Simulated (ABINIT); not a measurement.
# Band structure of WO₃

WO₃ in the cubic space group Pm3̄m, a = 3.806 Å. The bands below were taken from a PBEsol calculation by ABINIT (a plane-wave cutoff of 980 eV). Dots are the computed points. Zero is the top of the valence band.

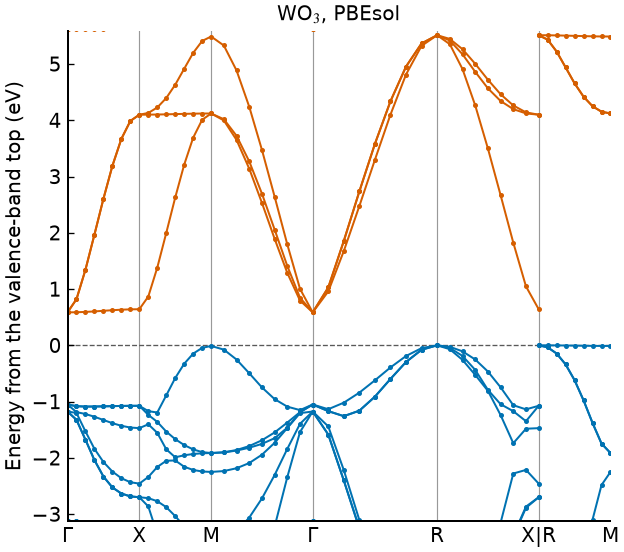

Along this path the valence-band top lies at R and the conduction-band bottom at Γ. The gap between them is 0.59 eV and indirect; the smallest vertical gap is 1.64 eV, at Γ. Another maximum, at M, lies only 11 meV lower. No spin–orbit coupling is included, which for W changes the bands noticeably. The structure is taken as given: this run doesn't tell whether it is the form that the compound takes at room conditions.

| point | highest filled (eV) | lowest empty (eV) | difference (eV) |
| --- | --- | --- | --- |
| Γ | −1.05 | 0.59 | 1.64 |
| X | −1.07 | 0.64 | 1.72 |
| M | −0.01 | 4.12 | 4.13 |
| R | 0.00 | 5.51 | 5.51 |

Measured cost of this study's runs, whether or not they are used above (ABINIT, PBEsol, WO3, 4 atoms, cutoff 36 Ha), all on 4 MPI ranks of Arm Neoverse V1, shared host:

| run | k-mesh | wall time |
| --- | --- | --- |
| SCF | 6×6×6 | 21 s |
| bands | – | 25 s |

Each time is that of one step. Some steps read the files of earlier runs, which need not all be listed here.
